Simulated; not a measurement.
Geometry relaxation of Ti (part 1 of 2)

Ti (slab, 6 atoms in the cell), computed with DFT LDA, scalar-relativistic, plane waves, PAW, PAW set soft_1, no spin polarisation.

The structure derives from an entry of the Crystallography Open Database. The input holds or restrains some coordinates. Forces given for the steps count only the free coordinates. Figures and captions count atoms from 1; the log counts them from 0 in places.

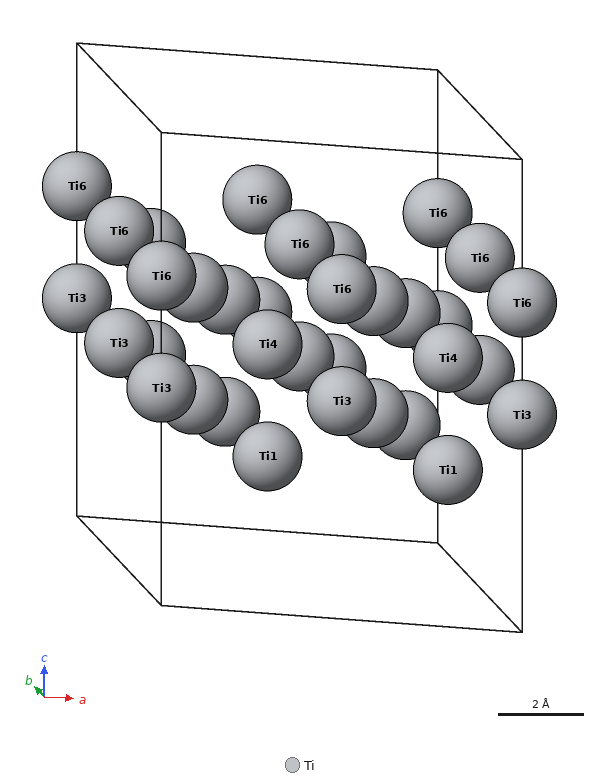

**Figure 1.** The starting structure (spheres-only view of the 2 × 2 repeat of the cell, with the vacuum cut short, seen slightly off an axis; atoms are numbered from 1 in the order of the input). An atom can appear more than once, as a periodic image.

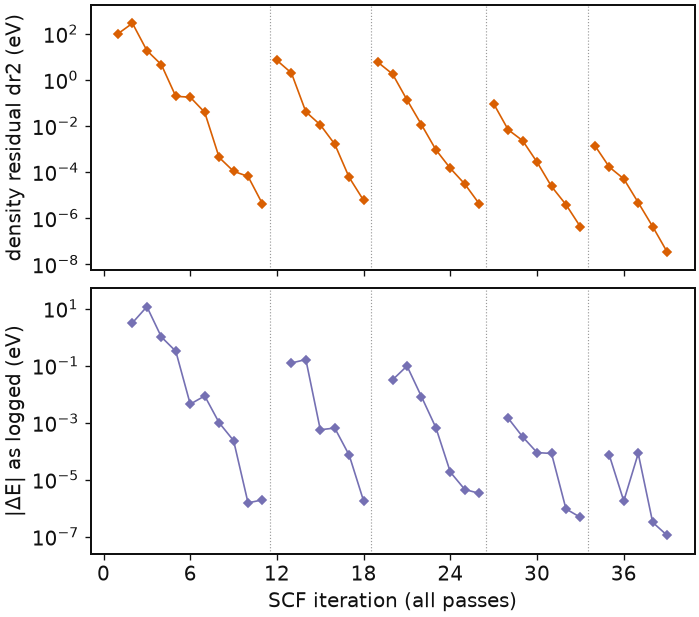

**Figure 2.** Convergence of the self-consistent field: density residual dr2 and size of the energy change against the SCF iteration. The dotted lines part the SCF passes of the relaxation: geometry steps, rejected trials and re-solves on a re-selected basis. The 5 passes take 6 to 11 iterations each, 39 in all.

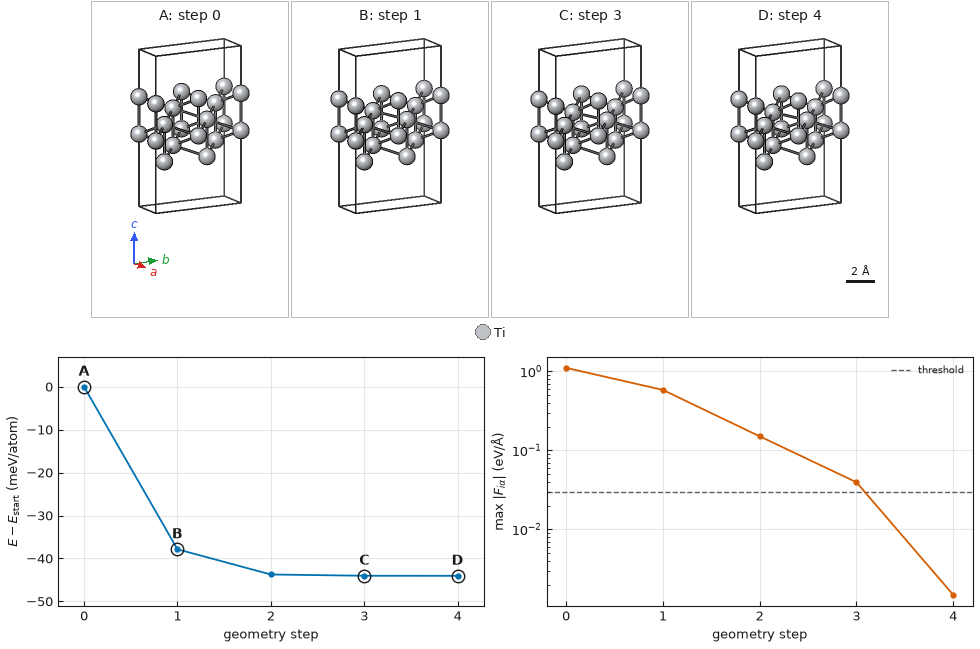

**Figure 3.** Frames of the restrained relaxation (ball-and-stick view of the 1 × 2 repeat of the cell, with the vacuum cut short, seen slightly off an axis) above the curves, on which the letters mark them (the first geometry is step 0 here and step 1 in the log).

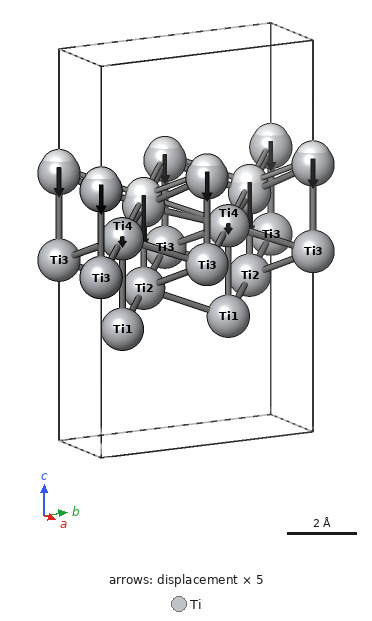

**Figure 4.** Start (faint) and end (solid) with the displacements as black arrows, magnified 5 times (ball-and-stick view of the 1 × 2 repeat of the cell, with the vacuum cut short, seen slightly off an axis). After 4 geometry steps the energy has fallen by 44.0 meV per atom. Largest force component: 1.1 eV/Å at the start, 0.0015 eV/Å at the end. The largest move is that of Ti5, 0.31 Å. The cell stays as it was. Distances before and after: Ti2–Ti5 2.741 → 2.430 Å, Ti3–Ti6 2.741 → 2.561 Å, Ti1–Ti4 2.741 → 2.672 Å, Ti5–Ti6 2.741 → 2.788 Å. Among the angles that change: Ti5–Ti6–Ti5 109.5° → 106.8°, Ti3–Ti6–Ti5 70.5° → 68.0°. (Atoms are counted from 1 in the order of the input.)

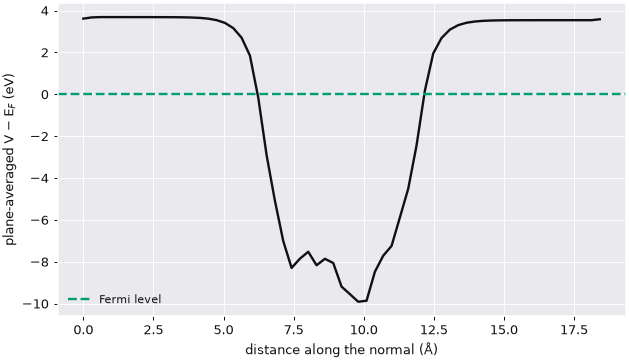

**Figure 5.** Plane average of the electrostatic potential energy of an electron across the cell, from the Fermi level. The vacuum level lies 3.54 eV above the Fermi level on the upper side and 3.69 eV on the lower.

The input and output of the run follow.

## Input
```yaml
crystal:
  lattice:
    - [4.4761187351, 0.0, 0.0]
    - [-2.2380593676, 3.876432535, 0.0]
    - [0.0, 0.0, 18.5684195538]
  atoms:
    - { symbol: Ti, position: [0.6666666667, 0.3333333333, 0.3769841574] }
    - { symbol: Ti, position: [0.3333333333, 0.6666666667, 0.4261904944] }
    - { symbol: Ti, position: [0.0, 0.0, 0.4753968315] }
    - { symbol: Ti, position: [0.6666666667, 0.3333333333, 0.5246031685] }
    - { symbol: Ti, position: [0.3333333333, 0.6666666667, 0.5738095056] }
    - { symbol: Ti, position: [0.0, 0.0, 0.6230158426] }
basis:
  ecutwfc: 420
kpoints:
  mp_grid: { grid: [9, 9, 1] }
hamiltonian:
  xc: lda
  pseudopotentials: { kind: paw, paw: { folder: soft_1 } }
scf:
  occupations: { method: gaussian, width: 0.1 }
output:
  forces: true
  eigenvalues: true
relax:
  adjacent_minimum: "off"
  f_tol: 0.03
  max_steps: 50
  constraints: [{ sites: [0, 1, 2] }]
efield:
  axis: 3
  dipole_correction: true
  ramp_width: 0.04
```

Run as:
```bash
dft run input.yaml --threads 1 --pin off --max-ram 3072MiB --backend cpu --events-out ev --progress --plain --runs-dir out
```

## Output
```
Warning: [file] the record states the generating functional pbe (its physics header spells it `PBE`), which answers neither for hamiltonian.xc's functional nor for the lda family's — results may be inconsistent (PPs are generated against a specific XC)
Engine: dft, aarch64-unknown-linux-gnu
Pseudopotentials: kind: paw
Pseudopotential: Ti, paw, valence charge 12, recommended cutoff 420 eV (normal), [file]
Functional definition: SPW92
  exchange = slater_x
  correlation = pw_c
Crystal: 6 atoms, lattice volume = 322.188 Å³
Basis set: ecut = 420 eV, 6273 PW (Γ)
Bands: 44, of which v1, the nominal top of the filled ones, is band 36 counted from 1 (35 counted from 0)
Symmetry: 6 space group operations
k-points: 12 of 81 (time reversal used)
Non-local potential: Ti, projectors of the file, l = 0: 3, l = 1: 2, l = 2: 3, l = 3: 1
PAW form: soft (Blöchl's): semilocal exchange-correlation on the pseudo side does not see the compensation charge
PAW frozen core: Ti, regenerated for the run's functional, and the local potential with it (the file was generated under x = pbe(κ = 0.804, μ = 0.2195149727645171), c = pbe(β = 0.06672455060314922))
PAW one-centre angular grid: Ti, 590 points (default); XC on 64 Gauss nodes
Initial density: superposition of atomic densities (neutral atoms: chi_scale 0, normalization atom)
Initial wavefunctions: pseudopotential atomic-orbital guess
Functional: x = slater, c = lda
SCF iter   1: F=—  HF=-14705.755728 eV  |F-HF|=—  |Δ(HF+E_count)|=         —  Δρ=6.94e-2  dr2=9.86e1  ethr=3.10e-3  p=0.000 e·Å  D=1.87e-14 V/Å  ΔV_dip=-0.00 eV  dr2_dipole=2.82e-9  V_vac-E_F(+/−)=8.59/8.59 eV  ⟨swp⟩=10.0  Hψ=2815  notcnv=0
efield: sawtooth ramp at fractional position 0.9800 (placed from the atoms, in the widest stretch of the axis that holds none; the zero of the levels goes with the place), width 0.0400; the density the first Hamiltonian is built on has a dipole p = 0.000 e·Å; the dipole correction subtracts the counter field D = 1.87e-14 V/Å, which shifts the + side's vacuum level by -0.00 eV against the − side's; the planar-averaged density in the ramp window peaks in size at 2.6e-6 e/Å³
preconditioner: auto → LDOS  [metal: Δε(μ)=0.013 eV  Ē_g=2.835 eV  σ=0.100 eV  W_gap=0.07  n_scr=66 (ndim 8)  ℏωp=10.1 eV  f_vac=0.547  D(μ)=10.77/eV (n_scr^D=80)  β→1.0]
SCF iter   2: F=—  HF=-14708.906570 eV  |F-HF|=—  |Δ(HF+E_count)|=    3.15e0  Δρ=1.21e-1  dr2=2.81e2  ethr=3.10e-3  p=-0.000 e·Å  D=-6.18e-5 V/Å  ΔV_dip=0.00 eV  dr2_dipole=3.31e-7  V_vac-E_F(+/−)=0.53/0.53 eV  ⟨swp⟩=11.2  Hψ=3415  notcnv=0  defer=17  recentre
SCF iter   3: F=—  HF=-14697.315607 eV  |F-HF|=—  |Δ(HF+E_count)|=    1.16e1  Δρ=3.43e-2  dr2=1.84e1  ethr=3.10e-3  p=-0.000 e·Å  D=-8.04e-5 V/Å  ΔV_dip=0.00 eV  dr2_dipole=1.18e-8  V_vac-E_F(+/−)=5.73/5.73 eV  ⟨swp⟩=8.1  Hψ=2492  notcnv=0  defer=14
SCF iter   4: F=—  HF=-14696.303006 eV  |F-HF|=—  |Δ(HF+E_count)|=    1.01e0  Δρ=1.69e-2  dr2=4.51e0  ethr=3.10e-3  p=-0.001 e·Å  D=-3.05e-4 V/Å  ΔV_dip=0.01 eV  dr2_dipole=6.04e-7  V_vac-E_F(+/−)=5.13/5.13 eV  ⟨swp⟩=4.0  Hψ=850  notcnv=0  defer=12
SCF iter   5: F=—  HF=-14695.985899 eV  |F-HF|=—  |Δ(HF+E_count)|=   3.17e-1  Δρ=5.11e-3  dr2=1.90e-1  ethr=3.10e-3  p=-0.000 e·Å  D=-1.96e-4 V/Å  ΔV_dip=0.00 eV  dr2_dipole=7.48e-9  V_vac-E_F(+/−)=4.20/4.20 eV  ⟨swp⟩=3.4  Hψ=797  notcnv=0  defer=11
SCF iter   6: F=—  HF=-14695.981471 eV  |F-HF|=—  |Δ(HF+E_count)|=   4.43e-3  Δρ=3.95e-3  dr2=1.74e-1  ethr=2.64e-4  p=-0.000 e·Å  D=-6.48e-5 V/Å  ΔV_dip=0.00 eV  dr2_dipole=7.04e-8  V_vac-E_F(+/−)=3.97/3.97 eV  ⟨swp⟩=2.2  Hψ=768  notcnv=0  defer=11
SCF iter   7: F=—  HF=-14695.972883 eV  |F-HF|=—  |Δ(HF+E_count)|=   8.59e-3  Δρ=1.65e-3  dr2=3.84e-2  ethr=2.41e-4  p=-0.000 e·Å  D=-2.25e-5 V/Å  ΔV_dip=0.00 eV  dr2_dipole=1.40e-8  V_vac-E_F(+/−)=3.78/3.78 eV  ⟨swp⟩=1.3  Hψ=530  notcnv=0  defer=12
SCF iter   8: F=—  HF=-14695.971900 eV  |F-HF|=—  |Δ(HF+E_count)|=   9.83e-4  Δρ=2.50e-4  dr2=4.23e-4  ethr=5.34e-5  p=-0.000 e·Å  D=-1.51e-5 V/Å  ΔV_dip=0.00 eV  dr2_dipole=2.15e-9  V_vac-E_F(+/−)=3.71/3.71 eV  ⟨swp⟩=1.9  Hψ=567  notcnv=0  defer=12
SCF iter   9: F=—  HF=-14695.972132 eV  |F-HF|=—  |Δ(HF+E_count)|=   2.32e-4  Δρ=8.99e-5  dr2=1.06e-4  ethr=5.88e-7  p=-0.000 e·Å  D=-1.03e-6 V/Å  ΔV_dip=0.00 eV  dr2_dipole=8.73e-11  V_vac-E_F(+/−)=3.68/3.68 eV  ⟨swp⟩=3.4  Hψ=861  notcnv=0  defer=12
SCF iter  10: F=—  HF=-14695.972134 eV  |F-HF|=—  |Δ(HF+E_count)|=   1.52e-6  Δρ=6.25e-5  dr2=6.35e-5  ethr=1.47e-7  p=-0.000 e·Å  D=-3.98e-8 V/Å  ΔV_dip=0.00 eV  dr2_dipole=4.71e-11  V_vac-E_F(+/−)=3.67/3.67 eV  ⟨swp⟩=2.0  Hψ=659  notcnv=0  defer=11
SCF iter  11: F=-14695.972128 eV  HF=-14695.972132 eV  |F-HF|=3.48e-6  |Δ(HF+E_count)|=   1.94e-6  Δρ=2.03e-5  dr2=4.05e-6  ethr=3.12e-8  p=0.000 e·Å  D=1.80e-7 V/Å  ΔV_dip=-0.00 eV  dr2_dipole=2.28e-11  V_vac-E_F(+/−)=3.67/3.67 eV  ⟨swp⟩=18.2  Hψ=2837  notcnv=0
SCF 1 converged in 11 iterations: F = -14695.972128 eV  dr2 = 4.05e-6
  greatest PAW one-centre occupation: 0.998 electrons in one spin orbital (limit 2), on the Ti atom at site 5 (counted from 0), in its partial waves of l = 0
relax step   1: F+E_penalty+E_count = -14695.97212818 eV  Δ(F+E_penalty+E_count) = +0.000e0 eV  max|allowed force component| = 1.110e0 eV/Å  Δτ_max = 0.0000 Å  (11 SCF iters, dr2 threshold 2.25e-5 eV, accepted)
Initial density: handed on by an earlier stage of this run
Initial wavefunctions: those handed on with the density
SCF iter   1: F=—  HF=-14696.485582 eV  |F-HF|=—  |Δ(HF+E_count)|=         —  Δρ=2.09e-2  dr2=6.87e0  ethr=3.10e-3  p=0.000 e·Å  D=1.94e-7 V/Å  ΔV_dip=-0.00 eV  dr2_dipole=7.81e-1  V_vac-E_F(+/−)=3.77/3.77 eV  ⟨swp⟩=5.6  Hψ=1348  notcnv=0
efield: sawtooth ramp at fractional position 0.9800 (handed on by an earlier solve), width 0.0400; the density the first Hamiltonian is built on has a dipole p = 0.000 e·Å; the dipole correction subtracts the counter field D = 1.94e-7 V/Å, which shifts the + side's vacuum level by -0.00 eV against the − side's; the planar-averaged density in the ramp window peaks in size at 2.9e-6 e/Å³
preconditioner: auto → LDOS  [metal: Δε(μ)=0.014 eV  Ē_g=2.081 eV  σ=0.100 eV  W_gap=0.08  n_scr=66 (ndim 8)  ℏωp=10.1 eV  f_vac=0.583  D(μ)=13.06/eV (n_scr^D=94)  β→1.0]
SCF iter   2: F=—  HF=-14696.362290 eV  |F-HF|=—  |Δ(HF+E_count)|=   1.23e-1  Δρ=1.36e-2  dr2=1.96e0  ethr=3.10e-3  p=0.033 e·Å  D=1.85e-2 V/Å  ΔV_dip=-0.34 eV  dr2_dipole=1.71e-1  V_vac-E_F(+/−)=3.24/3.58 eV  ⟨swp⟩=2.1  Hψ=841  notcnv=0  defer=14
SCF iter   3: F=—  HF=-14696.200418 eV  |F-HF|=—  |Δ(HF+E_count)|=   1.62e-1  Δρ=3.28e-3  dr2=4.04e-2  ethr=2.72e-3  p=0.018 e·Å  D=1.01e-2 V/Å  ΔV_dip=-0.19 eV  dr2_dipole=2.89e-4  V_vac-E_F(+/−)=3.47/3.66 eV  ⟨swp⟩=2.0  Hψ=639  notcnv=0  defer=14
SCF iter   4: F=—  HF=-14696.199858 eV  |F-HF|=—  |Δ(HF+E_count)|=   5.59e-4  Δρ=1.41e-3  dr2=1.10e-2  ethr=5.62e-5  p=0.011 e·Å  D=6.33e-3 V/Å  ΔV_dip=-0.12 eV  dr2_dipole=1.34e-3  V_vac-E_F(+/−)=3.57/3.69 eV  ⟨swp⟩=2.6  Hψ=810  notcnv=0  defer=14
SCF iter   5: F=—  HF=-14696.199218 eV  |F-HF|=—  |Δ(HF+E_count)|=   6.41e-4  Δρ=4.48e-4  dr2=1.59e-3  ethr=1.53e-5  p=0.009 e·Å  D=5.01e-3 V/Å  ΔV_dip=-0.09 eV  dr2_dipole=2.75e-4  V_vac-E_F(+/−)=3.59/3.68 eV  ⟨swp⟩=2.2  Hψ=662  notcnv=0  defer=14
SCF iter   6: F=—  HF=-14696.199289 eV  |F-HF|=—  |Δ(HF+E_count)|=   7.15e-5  Δρ=1.20e-4  dr2=5.72e-5  ethr=1.07e-7  p=0.007 e·Å  D=3.84e-3 V/Å  ΔV_dip=-0.07 eV  dr2_dipole=1.44e-7  V_vac-E_F(+/−)=3.62/3.69 eV  ⟨swp⟩=15.8  Hψ=2695  notcnv=0
SCF iter   7: F=-14696.199291 eV  HF=-14696.199291 eV  |F-HF|=2.09e-7  |Δ(HF+E_count)|=   1.75e-6  Δρ=3.34e-5  dr2=5.77e-6  ethr=7.95e-8  p=0.006 e·Å  D=3.65e-3 V/Å  ΔV_dip=-0.07 eV  dr2_dipole=9.40e-8  V_vac-E_F(+/−)=3.62/3.69 eV  ⟨swp⟩=7.2  Hψ=1957  notcnv=0
SCF 2 converged in 7 iterations: F = -14696.199291 eV  dr2 = 5.77e-6
  greatest PAW one-centre occupation: 0.998 electrons in one spin orbital (limit 2), on the Ti atom at site 0 (counted from 0), in its partial waves of l = 0
relax step   2: F+E_penalty+E_count = -14696.19929103 eV  Δ(F+E_penalty+E_count) = -2.272e-1 eV  max|allowed force component| = 5.839e-1 eV/Å  Δτ_max = 0.1987 Å  (7 SCF iters, dr2 threshold 7.70e-5 eV, accepted)
```

Time and hardware: a run of the LDA relaxation behind this (6 atoms in its input) took 3 min (wall time) on one thread of Arm Neoverse N1, with a peak memory of 0.45 GiB. The host was shared, and the program was a development build.
